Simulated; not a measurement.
# Charge states of O_i in Al₂O₃

An O interstitial, placed in a void with 5 neighbours (O_i) in Al₂O₃ (R3̄c), in a supercell of 80 atoms. The total energies were computed with LDA, at geometries from PBEsol. Zero on the horizontal axis is the valence edge.

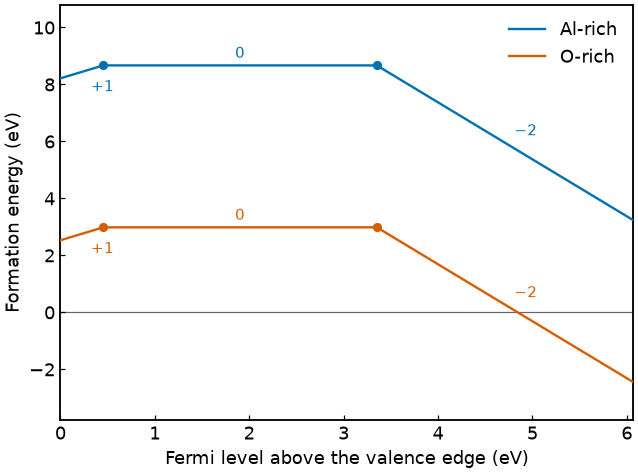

As the Fermi level rises through the gap, the lowest state goes +1 → 0 → −2. The transition levels are ε(+1/0) = 0.45 eV and ε(0/−2) = 3.35 eV, counted from the valence edge. −1 is never the lowest state: the defect goes from 0 straight to −2, which is called negative-U behaviour. Going from Al-rich to O-rich conditions lowers all formation energies by 5.68 eV and leaves the transition levels where they are. Under O-rich conditions the energy falls below zero for some positions of the Fermi level, where the crystal would take up the defect by itself. Each limit is set by that element alone; where another compound of these elements is stable, the true range is narrower. Charge states from +1 to −2 were run. Only this site was run; in some charge states another one may be lower. The corrections for finite cell size reach 0.90 eV. The gap of 6.07 eV is that of LDA, which is as a rule too small; with a hybrid functional levels can move by an eV or more too.

Measured cost of this study's runs, whether or not they are used above, all on 4 threads of Intel Xeon Platinum 8375C at 2.90GHz (Ice Lake), shared host:

| run | level | formula | atoms | charge | k-mesh | cutoff | wall time |
| --- | --- | --- | --- | --- | --- | --- | --- |
| SCF | LDA | Al32O49 | 81 | -2 | 1×1×1 | 420 eV | 6 s |
| SCF and fields at the nuclei | LDA, spin-polarised | Al32O49 | 81 | -2 | 1×1×1 | 420 eV | 18 s |
| SCF and fields at the nuclei | LDA, spin-polarised | Al32O49 | 81 | -1 | 1×1×1 | 420 eV | 18 s |
| SCF | LDA | Al32O49 | 81 | 0 | 1×1×1 | 420 eV | 5.8 s |
| SCF and fields at the nuclei | LDA, spin-polarised | Al32O49 | 81 | 0 | 1×1×1 | 420 eV | 18 s |
| SCF and fields at the nuclei | LDA, spin-polarised | Al32O49 | 81 | +1 | 1×1×1 | 420 eV | 19 s |
| SCF and bands | LDA | Al2O3 | 10 | 0 | 2×2×2 | 420 eV | 2.3 s |
| place-levels (post-processing) | LDA | Al32O49 | 81 | 0 | – | – | 0.42 s |

Each time is that of one step. Some steps read the files of earlier runs, which need not all be listed here.
